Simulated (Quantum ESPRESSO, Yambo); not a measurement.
Two runs on BeTe (F-43m).

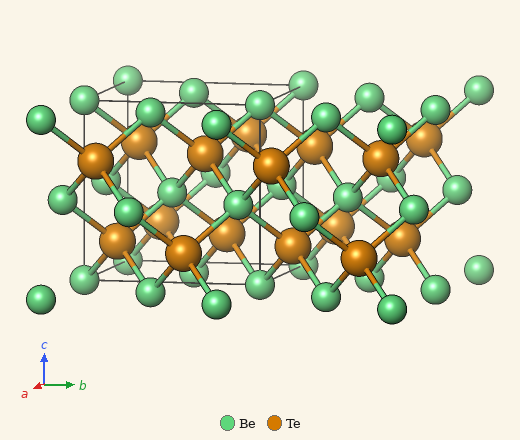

The structure (beryllium green, tellurium orange). Bonds to atoms that aren't drawn are left out. 2×2×1 conventional cells are drawn. Some periodic images of atoms are drawn too.

Symmetry: F-43m, No. 216, cubic system. The conventional cell has a = 5.663 Å, b = 5.663 Å, c = 5.663 Å, α = 90.00°, β = 90.00°, γ = 90.00°. Nearest to Be lie 4 Te at 2.45 Å. Nearest to Te lie 4 Be at 2.45 Å. Farther neighbours and most contacts between anions are not listed.

```
Be Te
1.0
     0.00000    2.83146    2.83146
     2.83146    0.00000    2.83146
     2.83146    2.83146    0.00000
Be Te
1 1
Direct
  0.00000 0.00000 0.00000
  0.75000 0.75000 0.75000
```

The cell and positions are those that the Materials Project relaxed with its own functionals (PBE, PBE+U or r2SCAN), kept fixed. Spin-orbit coupling is left out unless a run names it.

The first (Yambo, G0W0 on PBE, norm-conserving files, 4×4×4 mesh, 117 bands, screening to 197.3 eV, Godby-Needs plasmon pole) moved the gap on the mesh from 2.03 eV to 2.81 eV.

Question: What gap does the second give (Yambo, evGW0 on PBE, norm-conserving files, 4×4×4 mesh, 117 bands, screening to 197.3 eV, Godby-Needs plasmon pole, carried to self-consistency)?

2.90 eV, that is +0.09 eV from the first. Updating the levels in G widens the gap a little.

The 4×4×4 mesh is coarse for this cell, which bears on the long-range parts of exchange and screening.

The many-body steps are scalar-relativistic: spin-orbit coupling is not in them.

Measured cost of this study's runs, whether or not they are used above (PBE, BeTe, 2 atoms, cutoff 88 Ry), all on 4 MPI ranks of Arm Neoverse V2, shared host:

| program | run | k-mesh | bands | wall time |
| --- | --- | --- | --- | --- |
| Quantum ESPRESSO's pw.x | SCF | 6×6×6 | – | 5.6 s |
| Quantum ESPRESSO's pw.x | states at fixed density | 4×4×4 | 117 | 8.1 s |

Each time is that of one step. Some steps read the files of earlier runs, which need not all be listed here.

[Paths, hosts, dates, memory and timing lines, banners, echoed tables and standing remarks are left out of the program output.]

[Logs are printed without paths, hosts, clocks, repeated set-up lines and the standing remarks that a program may print on its own settings, such as how far it seeks lower states.]

[Runs of the session that timed out or met a known fault of the program may be left out.]

[Hosts, paths, dates, database ids (printed as entryN), source tags and the programs' standing remarks are cut or masked in the printed files.]

[This study's Quantum ESPRESSO runs used version 7.5.]
